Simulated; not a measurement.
# The AlP/GaP superlattice along [001]: levels across the interface, part 4 of 4

Aim: core levels and layer-resolved states across the AlP/GaP superlattice along [001].

DFT, PBE, plane-wave PAW, default files, scalar-relativistic.

So far, gap on the k-mesh (eV): step 3 (bands by layer) 1.44.

**6. An end member: GaP**

System of this step: GaP. The structure is cubic, space group F-43m (No. 216). Conventional cell: a = 5.451 Å, b = 5.451 Å, c = 5.451 Å, α = 90.00°, β = 90.00°, γ = 90.00°. Nearest to Ga lie 4 P at 2.36 Å. Nearest to P lie 4 Ga at 2.36 Å. Farther neighbours are not listed.

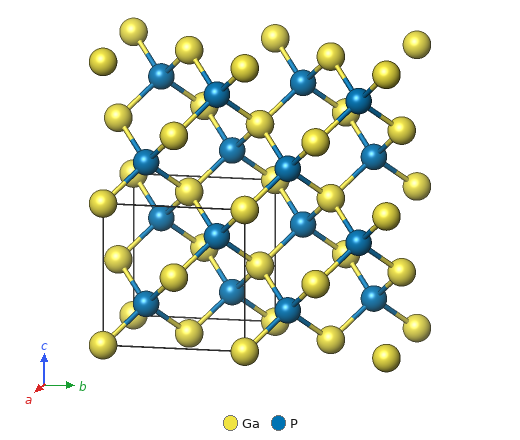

The cell of this step (gallium yellow, phosphorus blue). Bonds to atoms that aren't drawn are left out. 1×2×2 conventional cells are drawn. Some periodic images of atoms are drawn too.

The pure end member fixes one end of the scale.

input.yaml reads:

```yaml
crystal:
  lattice:
    - [3.8540855109, 0.0, 0.0]
    - [0.0, 3.8540855109, 0.0]
    - [0.0, 0.0, 5.4505]
  atoms:
    - { symbol: Ga, position: [0.0, 0.0, 0.0] }
    - { symbol: P, position: [0.5, 0.0, 0.25] }
    - { symbol: Ga, position: [0.5, 0.5, 0.5] }
    - { symbol: P, position: [0.0, 0.5, 0.75] }
kpoints:
  mp_grid: { grid: [8, 8, 6] }
scf:
  occupations: { method: fermi_dirac, width: 0.02 }
  n_extra_bands: 8
hamiltonian:
  xc: pbe
  pseudopotentials: { kind: paw }
output:
  forces: true
  stress: true
  write_potential: true
  volumetric_format: []
  dos:
    projected: true
    de: 0.05
    e_range: [-30, 12]
    nscf_kmesh: { grid: [12, 12, 8] }
```

On the command line:

```sh
dft run input.yaml --threads 8 --pin off --max-ram 12288MiB --backend cpu --events-out ev --progress --plain --runs-dir out
```

Numbers of over 12 decimals in the logs are rounded to 6 here.

Output:

```text
[...]
Crystal: 4 atoms, lattice volume = 80.962 Å³
Basis set: ecut = 420 eV, 1539 PW (Γ), exchange–correlation on 54×54×80 points (8 copies of the dense FFT grid, shifted against one another)
Bands: 26, of which v1, the nominal top of the filled ones, is band 18 counted from 1 (17 counted from 0)
Symmetry: 16 space group operations
[...]
k-points: 60 of 384 (time reversal used)
[...]
SCF iter   1: F=—  HF=-9079.101807 eV  |F-HF|=—  |Δ(HF+E_count)|=         —  Δρ=1.58e-3  dr2=2.91e-3  ethr=1.77e-3  ⟨swp⟩=7.2  Hψ=8152  notcnv=0
[...]
SCF iter   7: F=-9079.098990 eV  HF=-9079.098990 eV  |F-HF|=1.10e-9  |Δ(HF+E_count)|=   4.61e-8  Δρ=2.38e-6  dr2=1.84e-9  ethr=2.78e-10  ⟨swp⟩=13.5  Hψ=11564  notcnv=0
SCF 1 converged in 7 iterations: F = -9079.098990 eV  dr2 = 1.84e-9
[...]
SCF converged after 7 iterations
Free energy (F): -9079.098990 eV
[...]
Internal energy: -9079.098990 eV  (E = F + TS)
E sigma→0 (E₀):  -9079.098990 eV
Fermi energy:    7.884002 eV
[...]
--- Stress (GPa, compression-positive) ---
        2.517015       0.000000       0.000000
        0.000000       2.517015      -0.000000
        0.000000      -0.000000       2.489162
  P = ⅓ Tr σ = 2.5077 GPa (25.077 kbar)
--- Band table (eV; the first three rows and the last of 60) ---
  k-point 0: bands = [... 14 lower, 4.4018, 7.0848, 7.0850, 7.0850, 8.7403, 8.9088, 8.9135, 10.9707, ... 4 higher]
  k-point 1: bands = [... 14 lower, 4.5186, 6.2170, 6.7592, 6.7592, 8.6786, 9.2796, 9.7065, 10.6779, ... 4 higher]
  k-point 2: bands = [... 14 lower, 4.8612, 4.8612, 6.0838, 6.0838, 8.8449, 9.8612, 10.0009, 10.8869, ... 4 higher]
  k-point 59: bands = [... 14 lower, 3.5106, 3.5106, 3.6653, 3.6653, 11.7861, 11.7861, 11.9478, 11.9478, ... 4 higher]
```

The job ended after 2.8 s (8 threads of AMD EPYC 9B14 (Zen 4), shared host; peak memory 0.58 GiB; 20 s of CPU time).

This step gave:

```
free energy                                    : -9079.0990 eV
Fermi energy                                   : 7.884 eV
pressure                                       : 2.508 GPa
gap on the k-mesh                              : 1.594 eV
share of occupied states in no projected shell : 0.0026 of the occupied states in the window
```

Maxima picked by a test of local sharpness, so broad peaks and shoulders can be missing; peaks within 0.45 eV of a curve's cut are left out. Valence peaks, by row:

```tsv
photon energy (eV)	binding energy (eV)	height (% of the maximum within 13 eV)	main shell	its share (%)
21.2	10.06	20.64	Ga 4p	62.11
21.2	6.256	39.47	P 3p	79.49
21.2	2.156	100	P 3p	71.47
150	14.51	647.7	Ga 3d	99.87
150	6.256	12.25	P 3p	40.95
900	14.51	639.2	Ga 3d	99.69
900	10.36	36.97	Ga 3d	48.82
900	6.256	21.35	Ga 4s	40.71
900	2.206	20.77	P 3p	54.18
1487	14.51	628.9	Ga 3d	99.46
1487	10.26	52.13	P 3s	49.14
1487	6.256	34.3	Ga 4s	53.5
1487	2.256	27.82	P 3p	46.51
5950	14.51	254	Ga 3d	96.72
5950	10.21	100	P 3s	63.92
5950	6.256	98.46	Ga 4s	80.59
5950	2.806	39.8	Ga 4p	32.58
```

From the valence-band maximum. The planar mean, electrostatic potential by z:

```tsv
z (Å)	planar mean, electrostatic potential (eV)
0.00	-2.65
0.41	-2.51
0.82	-3.47
1.23	-5.87
1.64	-5.23
2.04	-2.85
2.45	-2.57
2.86	-2.63
3.27	-2.54
3.68	-4.33
4.09	-6.09
4.50	-4.33
4.91	-2.54
5.31	-2.63
```

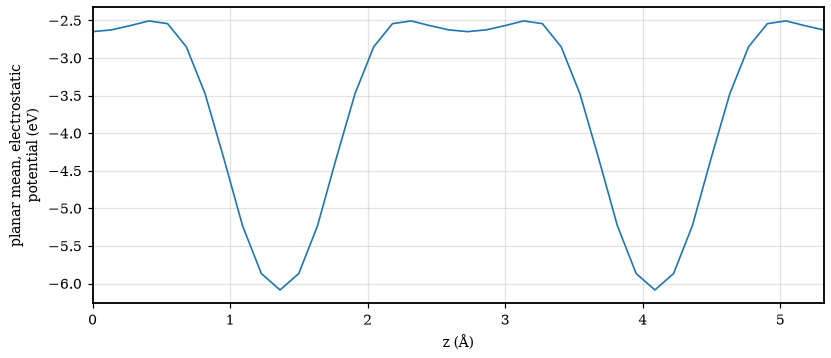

Planar mean, electrostatic potential, plotted against z.

Recipe: projected DOS times atomic cross section and asymmetry factor (unpolarised light, 54.7° from the beam), occupied states only, Fermi edge at 77 K, a Lorentzian width of 0.05 eV growing by 0.08 eV per eV of binding energy, and a resolution of 0.45 eV. Curves are cut 10 eV under the photon energy, above any shell that the free atom's threshold puts out of reach, or at the lower edge of the window: 11.2 eV at 21.2 eV, 16.2 eV at 150 eV, 16.2 eV at 900 eV, 16.2 eV at 1486.7 eV and 16.2 eV at 5950 eV. Matrix elements of the solid and inelastic losses aren't modelled, nor non-dipole terms, which matter above 3 keV.

How the area divides among the shells (%):

```tsv
shell	21.2 eV	150 eV	900 eV	1486.7 eV	5950 eV
Ga 4s	0.4	0.4	1.8	3.6	22.6
Ga 4p	29.3	0.2	1.4	2.3	5.9
Ga 3d	0.0	94.9	90.3	84.9	47.8
P 3s	3.8	1.2	3.4	5.7	20.3
P 3p	66.5	3.2	3.1	3.4	3.4
```

**7. Summary of results**

```
spread of the P level over the listed sites : 0.32 eV
```

No offset is given: the bulk runs kept a spacing along [001] that differs by 1.9 % from that of the relaxed layers, so they aren't the layers' strain state. Over the listed sites the core levels spread as follows: P 0.32 eV. Among the sites run, the most bound P 2p level is that of P45 (GaP middle), bonded to 4 Ga; the least bound, 0.32 eV shallower, that of P13 (AlP middle), bonded to 4 Al. That is the order that electronegative neighbours give as a rule, though screening of the hole enters too. These are excitation energies with the electron kept in the cell, so its attraction to the hole, which differs by site, enters the order. At 21.2 eV the valence spectrum has its highest listed peaks within 10.8 eV at 2.1 eV (P 3p) and 5.2 eV (P 3p). At 1486.7 eV the valence spectrum has its highest listed peaks within 13 eV at 2.2 eV (P 3p), 6.0 eV (Ga 4s) and 9.9 eV (P 3s), and the deeper Ga 3d line at 14.3 eV is higher still (without the spin–orbit splitting that a measurement shows). The shell named is the one with most of the intensity, cross sections included, not always the one with most states there. In the main run, from 1486.7 eV towards hard X-rays the P 3s share grows by 26 points, as its cross section falls more slowly with photon energy than those of the shells it gains on. Semilocal functionals put filled localised shells such as Ga 3d too near the top of the filled states.

[Logs are printed without paths, hosts, clocks, repeated set-up lines and the standing remarks that a program may print on its own settings, such as how far it seeks lower states.]

[Hosts, paths, dates, database ids (printed as entryN), source tags and the programs' standing remarks are cut or masked in the printed files.]

[Maps of the electrostatic potential energy from the program leave out the sawtooth potential of an applied field or a dipole correction, so their vacuum need not be flat; work functions include it.]
